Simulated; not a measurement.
## Run report: TlSn, single-point calculation

TlSn (P4/mmm, 2 atoms in the cell), computed with DFT, PBEsol, plane waves, PAW, no spin polarisation.

The structure derives from an entry of the Crystallography Open Database.

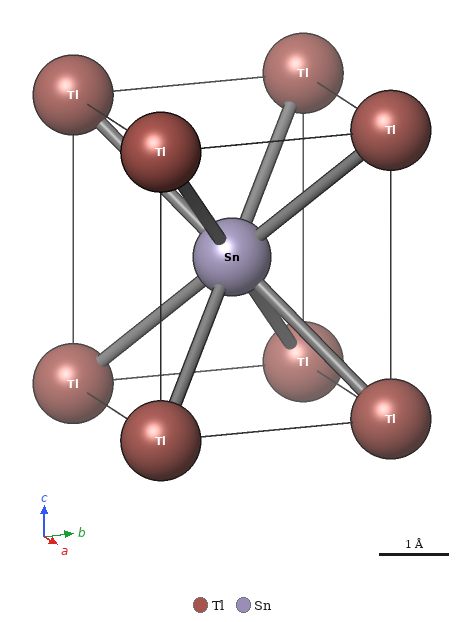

**Figure 1.** The structure (ball-and-stick view of the cell of the calculation, seen slightly off an axis). An atom can appear more than once, as a periodic image.

### The input
```yaml
crystal:
  lattice:
    - [3.6147290223, 0.0, 0.0]
    - [0.0, 3.6147290223, 0.0]
    - [0.0, 0.0, 4.3749989796]
  atoms:
    - { symbol: Tl, position: [0.0, 0.0, 0.0] }
    - { symbol: Sn, position: [0.5, 0.5, 0.5] }
  symmetry: { detect: false }
basis:
  ecutwfc: 420
  ecutrho_ratio: 4
kpoints:
  mp_grid: { grid: [10, 10, 8] }
hamiltonian:
  xc: pbesol
scf:
  occupations: { method: gaussian, width: 0.05 }
output:
  forces: true
  stress: true
  write_density: true
  write_potential: true
  elf: true
  volumetric_format: npy
```

Hardware: 4 threads of Arm Neoverse V2, 112 GiB of memory available, shared host.

Launched with:
```bash
dft run input.yaml --threads 4 --pin off --max-ram 9216MiB --backend cpu --events-out ev --progress --plain --runs-dir out
```

### Log
```
Engine: dft, aarch64-unknown-linux-gnu
Pseudopotentials: kind: paw
Pseudopotential: Tl, paw, valence charge 13, recommended cutoff 420 eV (normal), Tl.paw
Pseudopotential: Sn, paw, valence charge 14, recommended cutoff 420 eV (normal), Sn.paw
Functional definition: PBEsol
  exchange = pbesol_x
  correlation = pbesol_c
Crystal: 2 atoms, lattice volume = 57.165 Å³
Basis set: ecut = 420 eV, 1103 PW (Γ), exchange–correlation on 50×50×60 points (8 copies of the dense FFT grid, shifted against one another)
Bands: 18, of which v1, the nominal top of the filled ones, is band 14 counted from 1 (13 counted from 0)
Symmetry: 1 space group operations
k-points: 404 of 800 (time reversal used)
Non-local potential: Tl, projectors of the file, l = 0: 2, l = 1: 2, l = 2: 2, l = 3: 1
Non-local potential: Sn, projectors of the file, l = 0: 2, l = 1: 2, l = 2: 2, l = 3: 2
PAW form: soft (Blöchl's): semilocal exchange-correlation on the pseudo side does not see the compensation charge
PAW frozen core: Tl, regenerated for the run's functional, and the local potential with it (the file was generated under x = pbe(κ = 0.804, μ = 0.2195149727645171), c = pbe(β = 0.06672455060314922))
PAW frozen core: Sn, regenerated for the run's functional, and the local potential with it (the file was generated under x = pbe(κ = 0.804, μ = 0.2195149727645171), c = pbe(β = 0.06672455060314922))
PAW one-centre angular grid: Tl, 590 points (default); XC on 64 Gauss nodes
PAW one-centre angular grid: Sn, 590 points (default); XC on 64 Gauss nodes
Initial density: superposition of atomic densities (neutral atoms: chi_scale 0, normalization atom), corrected by the library's trained network
Initial wavefunctions: pseudopotential atomic-orbital guess
Functional: x = pbesol(κ = 0.804, μ = 0.12345679012345678), c = pbesol(β = 0.046)
SCF iter   1: F=—  HF=-17245.336830 eV  |F-HF|=—  |Δ(HF+E_count)|=         —  Δρ=2.44e-3  dr2=3.08e-3  ethr=1.77e-3  ⟨swp⟩=6.1  Hψ=37568  notcnv=0
preconditioner: auto → Kerker (q_TF=auto, 2.408 Å⁻¹)  [metal: Δε(μ)=0.019 eV  Ē_g=17.045 eV  σ=0.050 eV  W_gap=0.21  n_scr=14 (ndim 8)  ℏωp=25.5 eV  f_vac=0.000  D(μ)=1.73/eV (n_scr^D=14)]
SCF iter   2: F=—  HF=-17245.333583 eV  |F-HF|=—  |Δ(HF+E_count)|=   3.25e-3  Δρ=1.08e-3  dr2=7.18e-4  ethr=1.14e-5  ⟨swp⟩=2.4  Hψ=15579  notcnv=0  defer=2
SCF iter   3: F=—  HF=-17245.333316 eV  |F-HF|=—  |Δ(HF+E_count)|=   2.67e-4  Δρ=2.32e-4  dr2=4.71e-5  ethr=2.66e-6  ⟨swp⟩=2.1  Hψ=12370  notcnv=0  defer=2
SCF iter   4: F=—  HF=-17245.333303 eV  |F-HF|=—  |Δ(HF+E_count)|=   1.24e-5  Δρ=1.36e-4  dr2=1.53e-5  ethr=1.75e-7  ⟨swp⟩=2.3  Hψ=12257  notcnv=0  defer=2
SCF iter   5: F=—  HF=-17245.333298 eV  |F-HF|=—  |Δ(HF+E_count)|=   5.56e-6  Δρ=4.02e-5  dr2=1.47e-6  ethr=5.68e-8  ⟨swp⟩=2.1  Hψ=12227  notcnv=0  defer=2
SCF iter   6: F=—  HF=-17245.333297 eV  |F-HF|=—  |Δ(HF+E_count)|=   5.14e-7  Δρ=1.49e-5  dr2=1.05e-7  ethr=5.46e-9  ⟨swp⟩=2.0  Hψ=12567  notcnv=0  defer=2
SCF iter   7: F=-17245.333297 eV  HF=-17245.333297 eV  |F-HF|=9.05e-9  |Δ(HF+E_count)|=   4.73e-8  Δρ=4.33e-6  dr2=1.15e-8  ethr=3.70e-10  ⟨swp⟩=9.4  Hψ=42544  notcnv=0
SCF 1 converged in 7 iterations: F = -17245.333297 eV  dr2 = 1.15e-8
  greatest PAW one-centre occupation: 0.992 electrons in one spin orbital (limit 2), on the Sn atom at site 1 (counted from 0), in its partial waves of l = 2
```

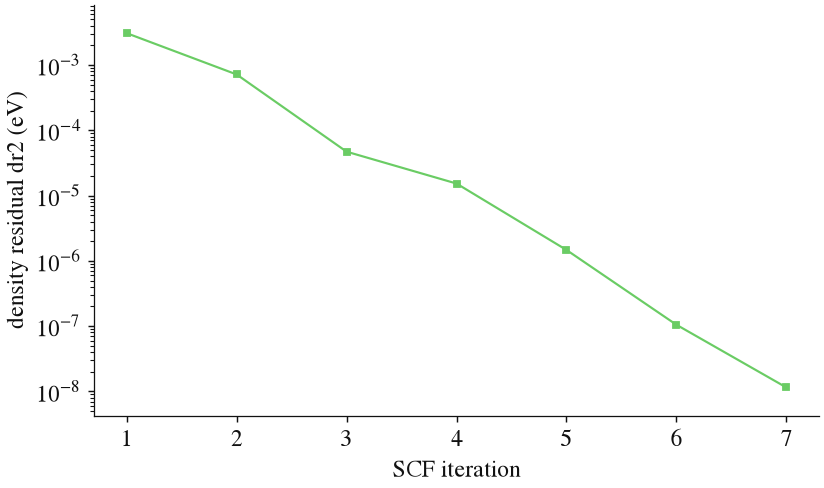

**Figure 2.** Convergence of the self-consistent field: density residual dr2 against the SCF iteration. The residual falls at every step.

```
SCF converged after 7 iterations
Free energy (F): -17245.333297 eV
Harris-Foulkes:  -17245.333297 eV  (|F-HF|=9.05e-9)
Internal energy: -17245.331121 eV  (E = F + TS)
E sigma→0 (E₀):  -17245.332209 eV
Entropy (-TS):   -0.002176 eV (-1.088 meV/atom)
Fermi energy:    9.991293 eV
--- Per-component energies (eV) ---
  E_band       = -85.570772
  E_kinetic    = 519.416087
  E_local      = -1738.553580  (includes V_loc(G=0)·N_el)
  E_nonlocal   = 288.075549
  E_hartree    = 854.962968
  E_xc         = -608.209591
  E_vxc        = -239.163332  (∫ρ·V_xc dr)
  E_paw        = -14080.663884  (= ΣΔE_a)
  E_vpaw       = -625.268530  (= ΣTr[D̂ρ^β])
  E_aug_tail   = 0.000033  (compensation charges beyond the density's cutoff)
  E_ewald      = -2480.681807
  E_core_change = 0.323105  (= ΣΔE_core)
  E_smearing   = -0.002176  (= −TS)
  E_closure    = -0.000000  (closes the sum)
  Σ components = -17245.333297   (vs F -17245.333297, Δ=0.00e0)
--- Forces (eV/Å), atoms counted from 1 ---
  atom   1  Tl     0.00000000    -0.00000003    -0.00000000
  atom   2  Sn    -0.00000000    -0.00000001    -0.00000000
  max |Σ_I F_I| component: 3.93e-8 eV/Å
--- Stress (GPa, compression-positive) ---
       -2.510853      -0.000000       0.000000
       -0.000000      -2.510854      -0.000000
        0.000000      -0.000000      -0.269045
  P = ⅓ Tr σ = -1.7636 GPa (-17.636 kbar)
--- Band table (eV; the first three rows and the last of 404) ---
  k-point 0: bands = ["-11.4008", "-11.3619", "-11.3332", "-11.3332", "-11.3255", "-1.4437", "-1.3244", "-1.1188", "-1.1188", "-1.0592", "-0.3284", "7.1737", "8.5086", "11.7129", "11.7129", "15.2655", "16.1053", "18.8375"]
  k-point 1: bands = ["-11.4006", "-11.3603", "-11.3334", "-11.3334", "-11.3255", "-1.4434", "-1.3141", "-1.1247", "-1.1247", "-1.0594", "-0.1992", "5.9560", "9.7740", "11.8700", "11.8700", "15.5304", "16.1567", "18.1557"]
  k-point 2: bands = ["-11.4003", "-11.3563", "-11.3340", "-11.3340", "-11.3253", "-1.4425", "-1.2924", "-1.1388", "-1.1388", "-1.0598", "0.1923", "4.3989", "11.4052", "12.3263", "12.3263", "16.2448", "16.3001", "17.0159"]
  k-point 403: bands = ["-11.3742", "-11.3583", "-11.3583", "-11.3096", "-11.2861", "-1.3977", "-1.3333", "-1.3333", "-1.0355", "-0.9041", "5.0415", "6.1476", "9.0896", "9.0896", "9.9313", "9.9313", "10.2690", "10.6059"]
```

### File rho_z.tsv
```
# z_ang	rho[e/angstrom^3]
# format = dft-planar-average/11
# lattice	3.614729022	0.000000000	0.000000000
# lattice	0.000000000	3.614729022	0.000000000
# lattice	0.000000000	0.000000000	4.374998980
# sites	2
# site	81	0.000000000	0.000000000	0.000000000
# site	50	1.807364511	1.807364511	2.187499490
0.000000	8.112998e-1
0.145833	7.678276e-1
0.291667	6.571830e-1
0.437500	5.196229e-1
0.583333	3.888918e-1
0.729166	2.855894e-1
0.875000	2.175779e-1
1.020833	1.817996e-1
1.166666	1.731791e-1
1.312500	1.916907e-1
1.458333	2.456340e-1
1.604166	3.516519e-1
1.750000	5.221101e-1
1.895833	7.385093e-1
2.041666	9.321577e-1
2.187499	1.011384e0
2.333333	9.321577e-1
2.479166	7.385093e-1
2.624999	5.221101e-1
2.770833	3.516519e-1
2.916666	2.456340e-1
3.062499	1.916907e-1
3.208333	1.731791e-1
3.354166	1.817996e-1
3.499999	2.175779e-1
3.645832	2.855894e-1
3.791666	3.888918e-1
3.937499	5.196229e-1
4.083332	6.571830e-1
4.229166	7.678276e-1
```

### File v_z.tsv
```
# z_ang	v_es[eV]	v_tot[eV]
# format = dft-planar-average/11
# xc	pbesol
# density_cutoff_ev	1680
# datasets	Tl=:simpson_from_first_knot:soft:shift=-1050779	Sn=:simpson_from_first_knot:soft:shift=-491537
# lattice	3.614729022	0.000000000	0.000000000
# lattice	0.000000000	3.614729022	0.000000000
# lattice	0.000000000	0.000000000	4.374998980
# sites	2
# site	81	0.000000000	0.000000000	0.000000000
# site	50	1.807364511	1.807364511	2.187499490
0.000000	1.366912e0	-1.041620e1
0.145833	1.571521e0	-1.011295e1
0.291667	2.219052e0	-9.169963e0
0.437500	3.368387e0	-7.553585e0
0.583333	5.006091e0	-5.350239e0
0.729166	6.913955e0	-2.884746e0
0.875000	8.569935e0	-7.787136e-1
1.020833	9.416197e0	3.545153e-1
1.166666	9.306061e0	3.387806e-1
1.312500	8.509479e0	-5.731621e-1
1.458333	7.598787e0	-1.840945e0
1.604166	7.153076e0	-2.873907e0
1.750000	7.381407e0	-3.362073e0
1.895833	8.076797e0	-3.362427e0
2.041666	8.787616e0	-3.156847e0
2.187499	9.083554e0	-3.046114e0
2.333333	8.787616e0	-3.156847e0
2.479166	8.076797e0	-3.362427e0
2.624999	7.381407e0	-3.362073e0
2.770833	7.153076e0	-2.873907e0
2.916666	7.598787e0	-1.840945e0
3.062499	8.509479e0	-5.731621e-1
3.208333	9.306061e0	3.387806e-1
3.354166	9.416197e0	3.545153e-1
3.499999	8.569935e0	-7.787136e-1
3.645832	6.913955e0	-2.884746e0
3.791666	5.006091e0	-5.350239e0
3.937499	3.368387e0	-7.553585e0
4.083332	2.219052e0	-9.169963e0
4.229166	1.571521e0	-1.011295e1
```

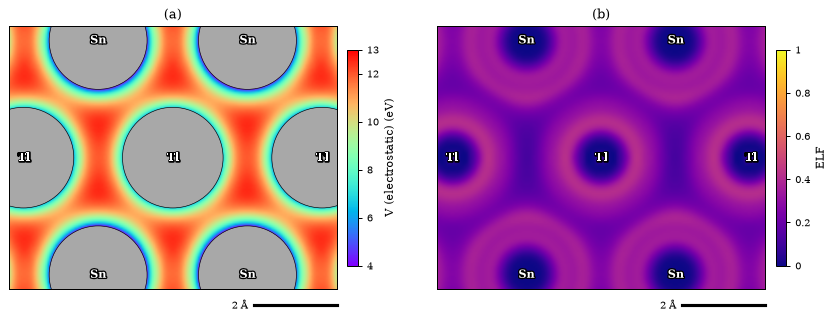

**Figure 3.** (a) electrostatic potential (local pseudopotential plus Hartree) felt by an electron; (b) ELF on the (011̄) plane of the conventional cell. Grey discs, where drawn, cover atomic cores. Tl–Sn (3.36 Å): the ELF is about 0.25 at the midpoint (no shared electron pair). Outside the cores the potential energy rises away from the atoms and is highest about 2.0 Å from the nearest atoms; outside the discs it spans about 8 eV, and its zero is arbitrary. Core electrons are frozen (PAW), so the fields are smoothed inside the atomic spheres.

### Key numbers

```json
{"quantity": "outcome", "value": "converged"}
{"quantity": "space group (tolerance 0.01 Å)", "value": "P4/mmm (123)"}
{"quantity": "electrons treated", "value": "27"}
{"quantity": "free energy", "value": "−17245.3333 eV"}
{"quantity": "Fermi energy", "value": "9.991 eV"}
{"quantity": "pressure", "value": "−1.76 GPa"}
{"quantity": "largest force (length of the vector)", "value": "under 0.001 eV/Å"}
{"quantity": "wall time", "value": "14 s (CPU time 55 s)"}
{"quantity": "peak memory", "value": "0.7 GiB"}
```

### Remarks

Settings chosen away from the usual ones: crystal.symmetry = {"detect": false}. Spin–orbit coupling is left out, which matters for Tl.
